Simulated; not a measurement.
**VCl$_{3}$ (charge −1): single-point calculation**

VCl$_{3}$, charge −1, multiplicity 2, computed with UKS r2SCAN-D4/def2-TZVPD.

The geometry comes from this level: r2SCAN-D4/def2-SVP.

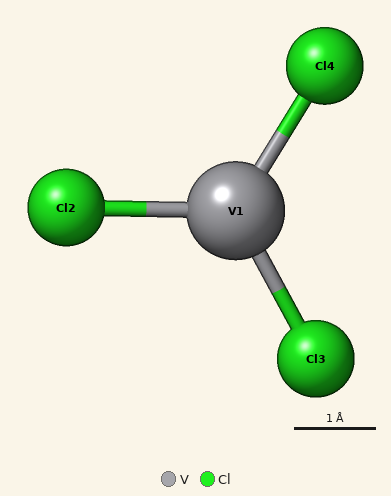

**Figure 1.** The input geometry (ball-and-stick view, seen on its broad side; atoms are numbered from 1 in the order of the input). Sticks mark near contacts. Bond lengths as drawn: Cl–V 2.12 Å.

### Results in brief

| quantity | value |
| --- | --- |
| outcome | converged |
| total energy | −63260.1465 eV |
| mean-field energy | −63260.1124 eV |
| dispersion energy | −0.0341 eV |
| ⟨S²⟩ | 1.755 |
| SCF solution under orbital rotations | stable |
| HOMO (either spin) | 0.80 eV |
| LUMO (either spin) | 2.22 eV |
| hardware | 4 threads of Arm Neoverse V1, 23 GiB of memory available, shared host |
| wall time | 26 s (CPU time 95 s) |
| peak memory | 0.61 GiB |

### Notes

⟨S²⟩ is 1.76 against 0.75 for a pure state: the solution is spin-contaminated. The highest filled orbital lies above zero: either the extra electron isn't bound at this level, or the self-interaction error of the functional lifts the level.

### The input
```yaml
crystal:
  periodic: [false, false, false]
  atoms:
    - {symbol: V, position_ang: [0.000086, -0.000152, 0.000026]}
    - {symbol: Cl, position_ang: [0.942930, -1.889548, -0.219403]}
    - {symbol: Cl, position_ang: [-2.113199, 0.119421, 0.162681]}
    - {symbol: Cl, position_ang: [1.170194, 1.770278, 0.056697]}
basis:
  gaussian: {orbitals: def2-TZVPD, initial_orbitals: start.molden}
total_charge: -1
magnetization: {spin_polarized: true, initial_magnetization: 1}
hamiltonian: {xc: r2scan, dispersion: d4}
scf: {omitted_lower_state_checks: [starts]}
output: {orbitals: {seedname: orbitals}}
```

Launch command:
```bash
dft run in.yaml --threads 4 --pin off --events-out ev --progress --plain --max-ram 3916MiB
```

### Output
```
Functional definition: r2SCAN
  name "r2SCAN"
  cite "Furness, Kaplan, Ning, Perdew & Sun, J. Phys. Chem. Lett. 11, 8208 (2020) doi:10.1021/acs.jpclett.0c02405"
  cite "Furness, Kaplan, Ning, Perdew & Sun, J. Phys. Chem. Lett. 11, 9248 (2020) doi:10.1021/acs.jpclett.0c03077"
  parent r2scan
  parameter k0 = 0.174
  parameter k1 = 0.065
  parameter a1 = 4.9479
  exchange = r2scan_x(k0 = k0, k1 = k1, a1 = a1)
  correlation = r2scan_c
these checks for a lower state are left out or cut short: starts
1293 factors; their error is unknown
mean field evaluation 1: about -63260.0568 eV, gradient 7.8e0 eV
mean field evaluation 2: about -63260.1293 eV, gradient 1.7e-1 eV
mean field evaluation 4: about -63260.1123 eV, gradient 2.5e-3 eV
mean field evaluation 8: about -63260.1123 eV, gradient 1.5e-5 eV
mean field -63260.11231525 eV, -2324.7662483413 hartree, gradient 5.1e-6 eV, S^2 1.755395; 0 other end points of the search recorded, 0 dependent functions left out
reference -63260.11235848 eV, -2324.7662499299 hartree; 38, 37 occupied and 148, 149 virtual orbitals, 1293 factors
Total energy: -63260.14648202 eV, -2324.7675039469 hartree
Checks for a lower state left out: starts
```

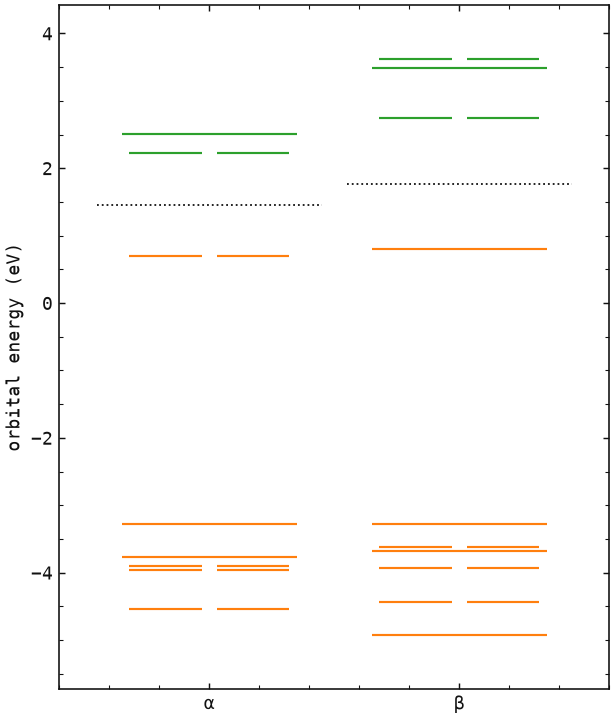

**Figure 2.** Orbital energies near the frontier for α and β spins; the dotted line parts filled from empty levels, and levels within 0.02 eV of each other stand side by side. α: highest filled 0.69 eV, lowest empty 2.22 eV, 1.53 eV apart; β: highest filled 0.80 eV, lowest empty 2.74 eV, 1.94 eV apart.
